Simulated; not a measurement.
**Knight shifts in NbPd3**

Aim: the contact shift that conduction electrons give to the nuclei of NbPd3, and how far it is converged.

Main program and level: unnamed code; DFT, PBE, plane-wave PAW, default files (PAW set soft_2), collinear spin, scalar-relativistic.

## 1. The starting structure

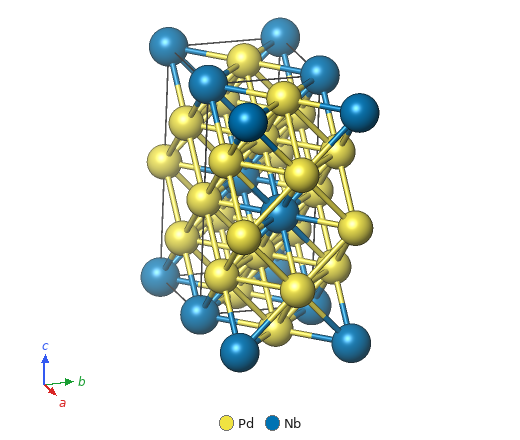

Start, viewed slightly off an axis; palladium yellow, niobium blue. 2×1×1 cells are drawn. This picture shows the conventional cell, with its axes. Some periodic images of atoms are drawn too.

The cell is an entry of the Crystallography Open Database; it need not be the form that is stable at ambient conditions.

## 2. The crystal in a Zeeman field

A field acting on the spins alone polarises the electrons at the Fermi level, and through exchange the cores. The spin density that this leaves at a nucleus gives the contact field (2μ₀/3) μB ρ_s, and its ratio to B is the isotropic contact shift K; the spin-dipolar anisotropy is not included. The field, 300 T, is far above laboratory fields so that the moment stands clear of numerical noise; it splits the spins by 35 meV, against a smearing of 100 meV. The net moment comes from states near the Fermi level, so the mesh must be dense.

Input file input.yaml:

```yaml
crystal:
  lattice:
    - [-1.935, 1.935, 3.98]
    - [1.935, -1.935, 3.98]
    - [1.935, 1.935, -3.98]
  atoms:
    - { symbol: Pd, position: [0.5, 0.5, 0.0] }
    - { symbol: Pd, position: [0.25, 0.75, 0.5] }
    - { symbol: Pd, position: [0.75, 0.25, 0.5] }
    - { symbol: Nb, position: [0.0, 0.0, 0.0] }
kpoints:
  mp_grid: { grid: [16, 16, 16] }
scf:
  lower_state_search: "off"
  occupations: { method: fermi_dirac, width: 0.1 }
  convergence: { dr2_threshold: 1.0e-10 }
hamiltonian:
  xc: pbe
output:
  efg:
    contact_densities: true
    quadrupole_moments_barn: { Pd: 0.66, Nb: -0.32 }
  forces: false
  dos: { de: 0.02 }
  write_density: true
  write_potential: true
  elf: true
  volumetric_format: npy
magnetization:
  spin_polarized: true
  magnetic_field: 300
```

Launch:

```console
$ dft run input.yaml --threads 4 --pin off --max-ram 8192MiB --backend cpu --events-out ev --progress --plain --runs-dir out
```

Numbers of over 12 decimals in the logs are rounded to 6 here.

What it wrote:

```text
[a pick of lines, long numbers rounded; other set-up, energy and force rows are left out]
Functional definition: PBE
Basis set: ecut = 420 eV, 1177 PW (Γ)
Symmetry: 16 space group operations
k-points: 349 of 4096
SCF iter   1: F=—  HF=-25483.488325 eV  |F-HF|=—  |Δ(HF+E_count)|=         —  Δρ=1.60e-1 (↑1.58e-1 ↓1.60e-1)  dr2=1.00e2  dr2_m=9.49e-4  M=0.084 μB ∫|m|=0.084 μB  β_m=1.00  ethr=3.10e-3  ⟨swp⟩=5.7  Hψ=105524  notcnv=0  defer=21
preconditioner: auto → Kerker (q_TF=auto, 2.782 Å⁻¹)  [metal: Δε(μ)=0.001 eV  Ē_g=6.982 eV  σ=0.100 eV  W_gap=0.00  n_scr=14 (ndim 8)  ℏωp=28.5 eV  f_vac=0.000  D(μ)=4.81/eV (n_scr^D=60)]
SCF iter   2: F=—  HF=-25473.223283 eV  |F-HF|=—  |Δ(HF+E_count)|=    1.03e1  Δρ=3.79e-2 (↑3.79e-2 ↓3.70e-2)  dr2=2.91e0  dr2_m=4.20e-4  M=0.036 μB ∫|m|=0.036 μB  β_m=0.30  ethr=3.10e-3  ⟨swp⟩=3.0  Hψ=65534  notcnv=0  defer=177
SCF iter   3: F=—  HF=-25472.828178 eV  |F-HF|=—  |Δ(HF+E_count)|=   3.95e-1  Δρ=2.67e-2 (↑2.67e-2 ↓2.62e-2)  dr2=1.36e0  dr2_m=2.47e-4  M=0.036 μB ∫|m|=0.036 μB  β_m=0.30  ethr=3.10e-3  ⟨swp⟩=2.0  Hψ=39372  notcnv=0  defer=265
SCF iter   4: F=—  HF=-25467.966321 eV  |F-HF|=—  |Δ(HF+E_count)|=    4.86e0  Δρ=7.23e-2 (↑7.23e-2 ↓6.98e-2)  dr2=3.52e0  dr2_m=2.41e0  M=4.990 μB ∫|m|=4.990 μB  ethr=2.03e-3  ⟨swp⟩=2.1  Hψ=49016  notcnv=0  defer=338
SCF iter   5: F=—  HF=-25471.667923 eV  |F-HF|=—  |Δ(HF+E_count)|=         —  Δρ=5.76e-2 (↑5.29e-2 ↓5.76e-2)  dr2=5.19e-2  dr2_m=1.65e0  M=0.973 μB ∫|m|=1.053 μB  β_m=0.30  ethr=2.03e-3  ⟨swp⟩=2.1  Hψ=38430  notcnv=0  defer=682
SCF iter   6: F=—  HF=-25472.021744 eV  |F-HF|=—  |Δ(HF+E_count)|=   3.54e-1  Δρ=4.26e-2 (↑4.03e-2 ↓4.26e-2)  dr2=2.52e-2  dr2_m=9.26e-1  M=0.766 μB ∫|m|=0.848 μB  β_m=0.30  ethr=7.75e-5  ⟨swp⟩=1.9  Hψ=40425  notcnv=0  defer=682
SCF iter   7: F=—  HF=-25472.231007 eV  |F-HF|=—  |Δ(HF+E_count)|=   2.09e-1  Δρ=3.13e-2 (↑3.13e-2 ↓3.02e-2)  dr2=7.49e-3  dr2_m=5.15e-1  M=0.619 μB ∫|m|=0.700 μB  β_m=0.30  ethr=3.76e-5  ⟨swp⟩=2.7  Hψ=54097  notcnv=0  defer=682
SCF iter   8: F=—  HF=-25472.347441 eV  |F-HF|=—  |Δ(HF+E_count)|=   1.16e-1  Δρ=2.34e-2 (↑2.34e-2 ↓2.28e-2)  dr2=3.97e-3  dr2_m=2.90e-1  M=0.505 μB ∫|m|=0.584 μB  β_m=0.30  ethr=1.12e-5  ⟨swp⟩=1.8  Hψ=36071  notcnv=0  defer=682
SCF iter   9: F=—  HF=-25472.415948 eV  |F-HF|=—  |Δ(HF+E_count)|=   6.85e-2  Δρ=1.74e-2 (↑1.74e-2 ↓1.72e-2)  dr2=1.08e-3  dr2_m=1.63e-1  M=0.420 μB ∫|m|=0.494 μB  β_m=0.30  ethr=5.92e-6  ⟨swp⟩=2.0  Hψ=44911  notcnv=0  defer=682
SCF iter  10: F=—  HF=-25472.456433 eV  |F-HF|=—  |Δ(HF+E_count)|=   4.05e-2  Δρ=1.32e-2 (↑1.32e-2 ↓1.29e-2)  dr2=6.47e-4  dr2_m=9.25e-2  M=0.354 μB ∫|m|=0.421 μB  β_m=0.65  ethr=1.61e-6  ⟨swp⟩=2.0  Hψ=50007  notcnv=0  defer=682
[...]
SCF iter  13: F=—  HF=-25472.525276 eV  |F-HF|=—  |Δ(HF+E_count)|=   4.64e-4  Δρ=5.15e-4 (↑5.15e-4 ↓3.34e-4)  dr2=5.46e-4  dr2_m=2.00e-5  M=0.055 μB ∫|m|=0.055 μB  β_m=0.76  ethr=3.05e-7  ⟨swp⟩=2.0  Hψ=52477  notcnv=0  defer=618
SCF iter  14: F=—  HF=-25472.525118 eV  |F-HF|=—  |Δ(HF+E_count)|=         —  Δρ=4.82e-4 (↑4.82e-4 ↓4.62e-4)  dr2=9.60e-5  dr2_m=1.07e-4  M=0.033 μB ∫|m|=0.033 μB  β_m=0.76  ethr=3.05e-7  ⟨swp⟩=5.7  Hψ=73096  notcnv=0  defer=38
SCF iter  15: F=—  HF=-25472.525204 eV  |F-HF|=—  |Δ(HF+E_count)|=   8.59e-5  Δρ=2.93e-4 (↑2.93e-4 ↓2.47e-4)  dr2=8.61e-5  dr2_m=2.73e-5  M=0.040 μB ∫|m|=0.040 μB  β_m=0.82  ethr=1.43e-7  ⟨swp⟩=2.2  Hψ=49092  notcnv=0  defer=38
SCF iter  16: F=—  HF=-25472.525231 eV  |F-HF|=—  |Δ(HF+E_count)|=   2.73e-5  Δρ=1.95e-4 (↑1.33e-4 ↓1.95e-4)  dr2=4.52e-5  dr2_m=8.30e-6  M=0.043 μB ∫|m|=0.043 μB  β_m=0.80  ethr=1.29e-7  ⟨swp⟩=2.0  Hψ=40965  notcnv=0  defer=38
SCF iter  17: F=—  HF=-25472.525238 eV  |F-HF|=—  |Δ(HF+E_count)|=   6.58e-6  Δρ=6.86e-5 (↑4.25e-5 ↓6.86e-5)  dr2=2.24e-6  dr2_m=1.43e-6  M=0.047 μB ∫|m|=0.047 μB  β_m=0.90  ethr=6.74e-8  ⟨swp⟩=2.2  Hψ=42268  notcnv=0  defer=38
SCF iter  18: F=—  HF=-25472.525240 eV  |F-HF|=—  |Δ(HF+E_count)|=   1.90e-6  Δρ=4.40e-5 (↑4.40e-5 ↓3.56e-5)  dr2=4.21e-6  dr2_m=1.23e-7  M=0.048 μB ∫|m|=0.048 μB  β_m=0.90  ethr=3.34e-9  ⟨swp⟩=2.0  Hψ=50249  notcnv=0  defer=38
SCF iter  19: F=—  HF=-25472.525239 eV  |F-HF|=—  |Δ(HF+E_count)|=   3.49e-7  Δρ=5.58e-6 (↑5.58e-6 ↓3.65e-6)  dr2=5.16e-8  dr2_m=2.99e-9  M=0.049 μB ∫|m|=0.049 μB  β_m=0.95  ethr=3.34e-9  ⟨swp⟩=2.1  Hψ=39997  notcnv=0  defer=38
SCF iter  20: F=—  HF=-25472.525239 eV  |F-HF|=—  |Δ(HF+E_count)|=   1.96e-9  Δρ=4.84e-7 (↑4.84e-7 ↓2.95e-7)  dr2=1.31e-10  dr2_m=5.77e-11  M=0.049 μB ∫|m|=0.049 μB  β_m=0.98  ethr=7.71e-11  ⟨swp⟩=2.4  Hψ=44487  notcnv=0  defer=38
SCF iter  21: F=-25472.525239 eV  HF=-25472.525239 eV  |F-HF|=1.46e-11  |Δ(HF+E_count)|=  1.46e-10  Δρ=1.21e-7 (↑1.21e-7 ↓1.20e-7)  dr2=2.30e-11  dr2_m=3.48e-12  M=0.049 μB ∫|m|=0.049 μB  β_m=0.97  ethr=1.00e-12  ⟨swp⟩=4.4  Hψ=68442  notcnv=0
SCF iter  22: F=-25472.525239 eV  HF=-25472.525239 eV  |F-HF|=3.64e-12  |Δ(HF+E_count)|=  3.64e-12  Δρ=2.69e-8 (↑2.69e-8 ↓2.64e-8)  dr2=9.28e-13  dr2_m=2.44e-13  M=0.049 μB ∫|m|=0.049 μB  ethr=1.00e-12  ⟨swp⟩=1.0  Hψ=61303  notcnv=0
SCF converged after 22 iterations
Magnetization: 0.0486 μB (33.5243 up, 33.4757 down)
Absolute magnetization: 0.0487 μB (∫|ρ↑−ρ↓|, with the PAW one-centre terms)
Per-site moments (μB) at R_I (Å): [(0.00587232, 1.128808), (0.00350843, 1.128808), (0.00350843, 1.128808), (0.023466, 1.128808)]
Free energy (F): -25472.525239 eV
Fermi energy:    21.025214 eV
--- PAW observables at the nuclei: V_zz in 10²¹ V/m², potentials from the cell's mean, atoms counted from 1 ---
  atom   1  Pd V_zz =   -11.601978   η = 0.0000   by run symmetry: allowed   C_q = -185.1528 MHz
            electrostatic potential = -7256.526767 V   contact ρ = 865678.847221 e/Å³   contact ρ_s (e/Å³): all electrons +0.018392, valence +0.027051
  atom   2  Pd V_zz =    +1.874021   η = 0.0000   by run symmetry: allowed   C_q = +29.9070 MHz
            electrostatic potential = -7256.475566 V   contact ρ = 865672.240455 e/Å³   contact ρ_s (e/Å³): all electrons +0.009768, valence +0.016184
  atom   3  Pd V_zz =    +1.874021   η = 0.0000   by run symmetry: allowed   C_q = +29.9070 MHz
            electrostatic potential = -7256.475566 V   contact ρ = 865672.240455 e/Å³   contact ρ_s (e/Å³): all electrons +0.009768, valence +0.016184
  atom   4  Nb V_zz =    -2.014601   η = 0.0000   by run symmetry: allowed   C_q = +15.5881 MHz
            electrostatic potential = -6146.286266 V   contact ρ = 540925.499504 e/Å³   contact ρ_s (e/Å³): all electrons -0.002211, valence +0.012498
--- Band table (eV; the first three rows and the last of 698) ---
  k-point 0 ↑: bands = ["-63.8764", "-63.8271", "-63.8129", "-34.7206", "-29.7051", "-29.6525", "-29.6525", "-29.6474", "-29.6474", "-29.6018", "-29.4335", "-29.4335", "-29.3499", "-10.7594", "-10.7594", "-10.7438", "13.2315", "14.8567", "15.2107", "15.9186", "15.9341", "16.9094", "16.9094", "17.1473", "17.1473", "17.4887", "18.1772", "18.1772", "18.6910", "18.8924", "19.5037", "20.6456", "21.6515", "22.1219", "22.3544", "22.3544", "23.5693", "23.9777", "29.5488", "29.5488", "30.0345", "30.4742"]
  k-point 1 ↑: bands = ["-63.8755", "-63.8279", "-63.8131", "-34.7208", "-29.7038", "-29.6556", "-29.6534", "-29.6472", "-29.6439", "-29.5944", "-29.4422", "-29.4330", "-29.3504", "-10.7632", "-10.7606", "-10.7438", "13.3350", "14.9247", "15.2760", "15.9822", "15.9895", "16.8384", "16.9704", "17.0744", "17.1714", "17.5351", "18.1331", "18.1562", "18.7288", "18.8967", "19.4563", "20.5387", "21.6647", "21.7435", "22.0202", "22.3463", "23.7257", "24.2793", "29.3309", "29.3984", "29.4604", "29.7919"]
  k-point 2 ↑: bands = ["-63.8727", "-63.8300", "-63.8137", "-34.7212", "-29.7006", "-29.6722", "-29.6553", "-29.6470", "-29.6195", "-29.5798", "-29.4668", "-29.4318", "-29.3519", "-10.7729", "-10.7638", "-10.7440", "13.6352", "15.0969", "15.4878", "16.1509", "16.1640", "16.6424", "16.8490", "17.1535", "17.2108", "17.6596", "18.1043", "18.1260", "18.7133", "18.8989", "19.3244", "20.3120", "20.8854", "21.6698", "21.7506", "22.3119", "23.1501", "25.4325", "28.6450", "28.6839", "29.0354", "29.1796"]
  k-point 348 ↓: bands = ["-63.8292", "-63.7899", "-63.7844", "-34.6737", "-29.6829", "-29.6829", "-29.6030", "-29.5616", "-29.5301", "-29.5301", "-29.4072", "-29.4072", "-29.3720", "-10.7146", "-10.6975", "-10.6975", "14.7560", "14.9838", "15.2641", "15.2641", "15.4132", "15.4764", "16.1339", "16.4499", "18.2513", "18.6986", "18.6986", "18.9882", "19.5583", "19.5583", "19.6655", "19.9527", "20.6818", "22.6432", "22.9865", "23.1676", "23.1676", "23.9150", "24.1459", "24.1459", "31.9908", "32.7780"]
```

Wall time 53 s (4 threads of Arm Neoverse V1, shared host); peak memory 1.3 GiB.

The moment is 0.0486 μB a cell, a spin susceptibility of 22.6 × 10⁻⁶ emu per mole of atoms. With 7.769 T for 1 e/Å³:

```csv
site,nucleus,contact shift (ppm),from valence states,rest (mostly cores)
Pd(1),105Pd,476,701,-224
Pd(2),105Pd,253,419,-166
Nb,93Nb,-57,324,-381
```

The split depends on the files: semicore shells that they treat as valence count in the first part.

## 3. Is the response linear?

The shift is a ratio that holds only while the moment grows in step with the field, so the field is doubled.

input.yaml: that of step 2 with these lines changed.

```diff
@@ -23,9 +23,4 @@
   forces: false
-  dos: { de: 0.02 }
-  write_density: true
-  write_potential: true
-  elf: true
-  volumetric_format: npy
 magnetization:
   spin_polarized: true
-  magnetic_field: 300
+  magnetic_field: 600
```

What it wrote:

```text
[a pick of lines, long numbers rounded; other set-up, energy and force rows are left out]
[...]
Basis set: ecut = 420 eV, 1177 PW (Γ)
[... 1 set-up line as in the run before ...]
k-points: 349 of 4096
[...]
SCF converged after 19 iterations
Magnetization: 0.0969 μB (33.5484 up, 33.4516 down)
Absolute magnetization: 0.0971 μB (∫|ρ↑−ρ↓|, with the PAW one-centre terms)
Per-site moments (μB) at R_I (Å): [(0.011737, 1.128808), (0.00701672, 1.128808), (0.00701672, 1.128808), (0.046725, 1.128808)]
Free energy (F): -25472.526503 eV
Fermi energy:    21.024440 eV
[...]
atom   1  Pd V_zz =   -11.596757   η = 0.0000   by run symmetry: allowed   C_q = -185.0695 MHz
[...]
atom   2  Pd V_zz =    +1.886628   η = 0.0000   by run symmetry: allowed   C_q = +30.1082 MHz
[...]
atom   3  Pd V_zz =    +1.886628   η = 0.0000   by run symmetry: allowed   C_q = +30.1082 MHz
[...]
atom   4  Nb V_zz =    -2.001181   η = 0.0000   by run symmetry: allowed   C_q = +15.4843 MHz
[...]
```

Wall time 41 s (4 threads); peak memory 1.3 GiB; 2.6 min of CPU time.

The moment goes from 0.0486 to 0.0969 μB, a factor of 1.99, and the shift of Pd(1) from 476 to 483 ppm. The response is linear on all sites, to 3 % of the larger of shift and valence part or 3 ppm; the largest move is +6 ppm, on Pd(1).

## 4. Other settings

Each row names what differs in the settings from the first run, the PAW files staying the same unless named (PBE, default files (PAW set soft_2), mesh 16×16×16, fermi dirac smearing of 0.1 eV, cutoff 420 eV, 300 T). Shifts in ppm; times on 4 threads of Arm Neoverse V1, shared host.

```csv
run,time,χ_s (10⁻⁶ emu/mol),Pd(1),Pd(2),Nb
first run,53 s,22.6,476,253,-57
PBEsol,47 s,21.4,591,341,76
fermi dirac 0.15 eV,46 s,22.8,659,365,-73
"JTH files, cutoff 1170 eV",2.8 min,22.8,503,265,-73
```

## 5. What came out

```
105Pd contact shift, Pd(1) : 476 ppm
105Pd contact shift, Pd(2) : 253 ppm
93Nb contact shift         : -57 ppm
spin susceptibility        : 22.6 × 10⁻⁶ emu per mole of atoms
```

In words: The spin part of the Knight shift is 476 ppm on Pd(1), 253 ppm on Pd(2) and -57 ppm on Nb in the first run. For its size, with shifts under 60 ppm counted as 60, Nb moves most with the settings. Widening the smearing to 0.15 eV changes the shift of Nb by -16 ppm. No row of the table has a finer mesh on this cell, so the value may still hold a sampling error. Another functional changes the shift of Nb by +133 ppm (PBEsol). Other files change the shift of Nb by -16 ppm (JTH files, with their own cutoff). Over the rows of this table on the first cell the shift spans 476 to 659 ppm on Pd(1), 253 to 365 ppm on Pd(2) and -73 to 76 ppm on Nb. On Nb the runs differ even in sign. On Pd(1) the cores give a negative part that offsets part of the valence part, as is usual where d states carry the induced moment. On Pd(2) the cores give a negative part that offsets part of the valence part, as is usual where d states carry the induced moment. 1 further run of this session (failed, refused or on trial settings) is not shown. The orbital shift is left out; on d- and f-block metals such as Pd and Nb it can be large.

[Logs are printed without paths, hosts, clocks, repeated set-up lines and the standing remarks that a program may print on its own settings, such as how far it seeks lower states.]

[Hosts, paths, dates, database ids (printed as entryN), source tags and the programs' standing remarks are cut or masked in the printed files.]
